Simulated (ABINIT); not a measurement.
Phonon calculation, with input and output: WAu (part 1 of 2)

The run: phonon calculation of WAu (2 atoms in the cell). Method and program: Kohn-Sham DFT of a periodic cell, LDA, spin-orbit coupling, HGH LDA, no spin polarisation (ABINIT 10.8.3).

The structure was made by swapping elements on the sites of another compound; it need not be a known phase.

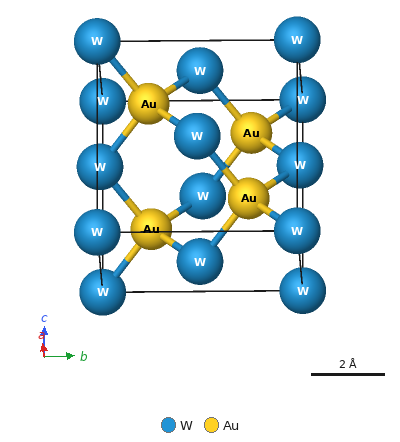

**Figure 1.** The input geometry (ball-and-stick view of the cell 4 times as large as that of the calculation, set on its symmetry axes, seen at an oblique angle). An atom can appear more than once, as a periodic image. Near neighbours in the periodic cell (some may lie outside the picture): W has 4 Au at 2.38 Å; Au has 4 W at 2.38 Å.

Input:
```
# Datasets
ndtset 2

# Pseudopotentials
pp_dirpath "./"
pseudos "W.hgh, Au.hgh"

# Structure
acell 3.8862295386 3.8862295386 3.8862295386 Angstrom
rprim
     0.0000000000     0.7071067812     0.7071067812
     0.7071067812     0.0000000000     0.7071067812
     0.7071067812     0.7071067812     0.0000000000
ntypat 2
znucl 74 79
natom 2
typat 1 2
xred
            0.0            0.0            0.0
            3/4            3/4            3/4

# Plane-wave basis
ecut 18.0

# k points
ngkpt 10 10 10
nshiftk 1
shiftk 0.0 0.0 0.0

# Exchange and correlation
ixc 7

# Bands and occupations
nband 20
occopt 3
tsmear 0.1 eV

# Spin
nspinor 2
nspden 1
so_psp 2*1

# SCF cycle
nstep 80

# Output
prteig 0
prtebands 0
prtwf 0
prtden 0
prtpot 0

# Dataset 1: ground state
kptopt1 1
tolvrs1 1.0e-15
prtwf1 1
tolwfr1 1.0e-14
nbdbuf1 4
nline1 6

# Dataset 2: response at q = 0 to atomic displacements
rfphon2 1
rfatpol2 1 2
rfdir2 1 1 1
getwfk2 1
kptopt2 2
nqpt2 1
qpt2 0.0 0.0 0.0
tolvrs2 1.0e-9
```

File mrgddb.in:
```
merged_DDB
WAu
2
runo_DS1_DDB
runo_DS2_DDB
```

File anaddb.abi:
```
ddb_filepath "merged_DDB"
output_file "anaddb.abo"
outdata_prefix "ana"
asr 1
chneut 0
dipdip 0
dieflag 0
enunit 0
eivec 1
nph1l 1
qph1l 0.0 0.0 0.0 1.0
```

Launched with:
```bash
abinit run.abi > log 2>&1
mrgddb < mrgddb.in > mrgddb.log 2>&1
anaddb anaddb.abi > anaddb.log 2>&1
```

Output:
```
.Version 10.8.3 of ABINIT
 DATASET    1 : space group F-4 3 m (#216); Bravais cF (face-center cubic)
================================================================================
 Values of the parameters that define the memory need for DATASET  1.
     intxc =       0    ionmov =       0      iscf =       7    lmnmax =      10
     lnmax =      10     mgfft =      30  mpssoang =       5    mqgrid =    3001
     natom =       2  nloc_mem =       1    nspden =       1   nspinor =       2
    nsppol =       1      nsym =      24    n1xccc =       0    ntypat =       2
    occopt =       3   xclevel =       1
       mpw =        1034          nfft =       27000          nkpt =          47
================================================================================
================================================================================

 DATASET    2 : space group F-4 3 m (#216); Bravais cF (face-center cubic)
================================================================================
 Values of the parameters that define the memory need for DATASET  2 (RF).
     intxc =       0      iscf =       7    lmnmax =      10     lnmax =      10
     mgfft =      30  mpssoang =       5    mqgrid =    3001     natom =       2
  nloc_mem =       1    nspden =       1   nspinor =       2    nsppol =       1
      nsym =      24    n1xccc =       0    ntypat =       2    occopt =       3
   xclevel =       1
      nfft =       27000          nkpt =         504
================================================================================
================================================================================

--------------------------------------------------------------------------------
------------- Echo of variables that govern the present computation ------------
--------------------------------------------------------------------------------
 -outvars: echo values of preprocessed input variables --------
            acell      7.3439094904E+00  7.3439094904E+00  7.3439094904E+00 Bohr
              amu      1.83850000E+02  1.96966540E+02
             ecut      1.80000000E+01 Hartree
           getwfk1          0
           getwfk2          1
                       outvar_i_n : Printing only first  50 k-points.
              ixc           7
           jdtset        1    2
                       outvar_i_n : Printing only first  50 k-points.
           kptopt1          1
           kptopt2          2
         kptrlatt       10    0    0      0   10    0      0    0   10
          kptrlen      7.34390949E+01
            natom           2
            nband1         20
            nband2         20
           nbdbuf           4
           ndtset           2
            ngfft          30      30      30
             nkpt1         47
             nkpt2        504
            nline1          6
            nline2          4
             nqpt1          0
             nqpt2          1
          nspinor           2
            nstep          80
             nsym          24
           ntypat           2
                       prtocc : prtvol=0, do not print more k-points.
           occopt           3
        optdriver1          0
        optdriver2          1
           prtden           0
        prtebands           0
           prteig           0
            prtwf1          1
            prtwf2          0
           rfphon1          0
           rfphon2          1
            rprim      0.0000000000E+00  7.0710678120E-01  7.0710678120E-01
                       7.0710678120E-01  0.0000000000E+00  7.0710678120E-01
                       7.0710678120E-01  7.0710678120E-01  0.0000000000E+00
          spgroup         216
           tolvrs1     1.00000000E-15
           tolvrs2     1.00000000E-09
           tolwfr1     1.00000000E-14
           tolwfr2     0.00000000E+00
           tsmear      3.67493222E-03 Hartree
            typat      1  2
                       outvars : Printing only first  50 k-points.
           xangst      0.0000000000E+00  0.0000000000E+00  0.0000000000E+00
                       4.1219688901E+00  4.1219688901E+00  4.1219688901E+00
            xcart      0.0000000000E+00  0.0000000000E+00  0.0000000000E+00
                       7.7893923017E+00  7.7893923017E+00  7.7893923017E+00
             xred      0.0000000000E+00  0.0000000000E+00  0.0000000000E+00
                       7.5000000000E-01  7.5000000000E-01  7.5000000000E-01
            znucl       74.00000   79.00000

================================================================================

 chkinp: Checking input parameters for consistency, jdtset=   1.

 chkinp: Checking input parameters for consistency, jdtset=   2.

================================================================================
== DATASET  1 ==================================================================

--- !DatasetInfo
iteration_state: {dtset: 1, }
dimensions: {natom: 2, nkpt: 47, mband: 20, nsppol: 1, nspinor: 2, nspden: 1, mpw: 1034, }
cutoff_energies: {ecut:  18.0, pawecutdg:  -1.0, }
electrons: {nelect:   7.00000000E+00, charge:   0.00000000E+00, occopt:   3.00000000E+00, tsmear:   3.67493222E-03, }
meta: {optdriver: 0, ionmov: 0, optcell: 0, iscf: 7, paral_kgb: 0, }
...

 Exchange-correlation functional for the present dataset will be:
  LDA: Perdew-Wang 92 LSD fit to Ceperley-Alder data - ixc=7
  J.P.Perdew and Y.Wang, PRB 45, 13244 (1992)

 Real(R)+Recip(G) space primitive vectors, cartesian coordinates (Bohr,Bohr^-1):
 R(1)=  0.0000000  5.1929282  5.1929282  G(1)= -0.0962848  0.0962848  0.0962848
 R(2)=  5.1929282  0.0000000  5.1929282  G(2)=  0.0962848 -0.0962848  0.0962848
 R(3)=  5.1929282  5.1929282  0.0000000  G(3)=  0.0962848  0.0962848 -0.0962848
 Unit cell volume ucvol=  2.8007023E+02 bohr^3
 Angles (23,13,12)=  6.00000000E+01  6.00000000E+01  6.00000000E+01 degrees

 getcut: wavevector=  0.0000  0.0000  0.0000  ngfft=  30  30  30
         ecut(hartree)=     18.000   => boxcut(ratio)=   2.14129

--- Pseudopotential description ------------------------------------------------
- pspini: atom type   1  psp file is ./W.hgh
  74.00000   6.00000     10605                znucl, zion, pspdat
    3    1    2    0      2001   0.00000      pspcod,pspxc,lmax,lloc,mmax,r2well

 pspatm : COMMENT -
  the projectors are not normalized,
  so that the KB energies are not consistent with
  definition in PRB44, 8503 (1991).
  However, this does not influence the results obtained hereafter.

- pspini: atom type   2  psp file is ./Au.hgh
  79.00000   1.00000     10605                znucl, zion, pspdat
    3    1    1    0      2001   0.00000      pspcod,pspxc,lmax,lloc,mmax,r2well

 pspatm : COMMENT -
  the projectors are not normalized,
  so that the KB energies are not consistent with
  definition in PRB44, 8503 (1991).
  However, this does not influence the results obtained hereafter.

   1.07618823E+02                                ecore*ucvol(ha*bohr**3)
--------------------------------------------------------------------------------

================================================================================

--- !BeginCycle
iteration_state: {dtset: 1, }
solver: {iscf: 7, nstep: 80, nline: 6, wfoptalg: 0, }
tolerances: {tolwfr: 1.00E-14, tolvrs: 1.00E-15, }
...

     iter   Etot(hartree)      deltaE(h)  residm     vres2
 ETOT  1  -8.2836496082221    -8.284E+00 7.740E-03 1.254E+01
 ETOT  2  -8.2912446494274    -7.595E-03 3.549E-06 1.788E+00
 ETOT  3  -8.2916649472991    -4.203E-04 1.523E-05 1.608E-01
 ETOT  4  -8.2917120495165    -4.710E-05 1.843E-06 3.646E-03
 ETOT  5  -8.2917127380052    -6.885E-07 7.760E-08 1.075E-05
 ETOT  6  -8.2917127397764    -1.771E-09 2.530E-10 3.163E-07
 ETOT  7  -8.2917127398509    -7.453E-11 3.536E-12 5.522E-09
 ETOT  8  -8.2917127398530    -2.119E-12 4.365E-14 4.427E-11
 ETOT  9  -8.2917127398530     3.553E-15 9.854E-15 8.616E-13
 ETOT 10  -8.2917127398530    -1.599E-14 9.500E-15 2.979E-14
 ETOT 11  -8.2917127398530     2.842E-14 9.563E-15 1.078E-15
 ETOT 12  -8.2917127398530    -7.105E-15 9.565E-15 9.767E-18

 At SCF step   12  max residual=  9.56E-15 < tolwfr=  1.00E-14 AND vres2   =  9.77E-18 < tolvrs=  1.00E-15 =>converged.

 Cartesian components of stress tensor (hartree/bohr^3)
  sigma(1 1)=  9.24700837E-04  sigma(3 2)=  0.00000000E+00
  sigma(2 2)=  9.24700837E-04  sigma(3 1)=  0.00000000E+00
  sigma(3 3)=  9.24700837E-04  sigma(2 1)=  0.00000000E+00

--- !ResultsGS
iteration_state: {dtset: 1, }
comment   : Summary of ground state results
lattice_vectors:
- [  0.0000000,   5.1929282,   5.1929282, ]
- [  5.1929282,   0.0000000,   5.1929282, ]
- [  5.1929282,   5.1929282,   0.0000000, ]
lattice_lengths: [   7.34391,    7.34391,    7.34391, ]
lattice_angles: [ 60.000,  60.000,  60.000, ] # degrees, (23, 13, 12)
lattice_volume:   2.8007023E+02
convergence: {deltae: -7.105E-15, res2:  9.767E-18, residm:  9.565E-15, diffor: null, }
etotal    :  -8.29171274E+00
entropy   :   0.00000000E+00
fermie    :   7.44984573E-02
cartesian_stress_tensor: # hartree/bohr^3
- [  9.24700837E-04,   0.00000000E+00,   0.00000000E+00, ]
- [  0.00000000E+00,   9.24700837E-04,   0.00000000E+00, ]
- [  0.00000000E+00,   0.00000000E+00,   9.24700837E-04, ]
pressure_GPa:  -2.7206E+01
xred      :
- [  0.0000E+00,   0.0000E+00,   0.0000E+00,  W]
- [  7.5000E-01,   7.5000E-01,   7.5000E-01, Au]
cartesian_forces: # hartree/bohr
- [ -0.00000000E+00,  -0.00000000E+00,  -0.00000000E+00, ]
- [ -0.00000000E+00,  -0.00000000E+00,  -0.00000000E+00, ]
force_length_stats: {min:   0.00000000E+00, max:   0.00000000E+00, mean:   0.00000000E+00, }
...

 Integrated electronic density in atomic spheres:
 ------------------------------------------------
 Atom  Sphere_radius  Integrated_density
    1        2.00000          2.27893204
    2        2.00000          0.59093712
================================================================================

 ----iterations are completed or convergence reached----

 Mean square residual over all n,k,spin=   32.514E-16; max=  95.646E-16
 reduced coordinates (array xred) for    2 atoms
       0.000000000000      0.000000000000      0.000000000000
       0.750000000000      0.750000000000      0.750000000000
 rms dE/dt=  0.0000E+00; max dE/dt=  0.0000E+00; dE/dt below (all hartree)
    1       0.000000000000      0.000000000000      0.000000000000
    2       0.000000000000      0.000000000000      0.000000000000

 cartesian coordinates (angstrom) at end:
    1      0.00000000000000     0.00000000000000     0.00000000000000
    2      4.12196889006571     4.12196889006571     4.12196889006571

 cartesian forces (hartree/bohr) at end:
    1     -0.00000000000000    -0.00000000000000    -0.00000000000000
    2     -0.00000000000000    -0.00000000000000    -0.00000000000000
 frms,max,avg= 0.0000000E+00 0.0000000E+00   0.000E+00  0.000E+00  0.000E+00 h/b

 cartesian forces (eV/Angstrom) at end:
    1     -0.00000000000000    -0.00000000000000    -0.00000000000000
    2     -0.00000000000000    -0.00000000000000    -0.00000000000000
 frms,max,avg= 0.0000000E+00 0.0000000E+00   0.000E+00  0.000E+00  0.000E+00 e/A
 length scales=  7.343909490367  7.343909490367  7.343909490367 bohr
              =  3.886229538600  3.886229538600  3.886229538600 angstroms
 Fermi (or HOMO) energy (hartree) =   0.07450   Average Vxc (hartree)=  -0.32178
 Eigenvalues (hartree) for nkpt=  47  k points:
 kpt#   1, nband= 20, wtk=  0.00100, kpt=  0.0000  0.0000  0.0000 (reduced coord)
  -0.23815   -0.23815    0.04019    0.04019    0.04019    0.04019    0.05775    0.05775
   0.10180    0.10180    0.10180    0.10180    0.41586    0.41586    0.42293    0.42293
   0.46210    0.46210    0.46210    0.46210
      occupation numbers for kpt#   1
   1.00000    1.00000    0.99991    0.99991    0.99991    0.99991    0.98962    0.98962
   0.00059    0.00059    0.00059    0.00059    0.00000    0.00000    0.00000    0.00000
   0.00000    0.00000    0.00000    0.00000
 prteigrs : prtvol=0 or 1, do not print more k-points.
```

The LDA phonon run with spin-orbit coupling behind this took 9.2 min of wall time on one thread of Intel Xeon Platinum 8488C (Sapphire Rapids). The host was shared with other jobs.
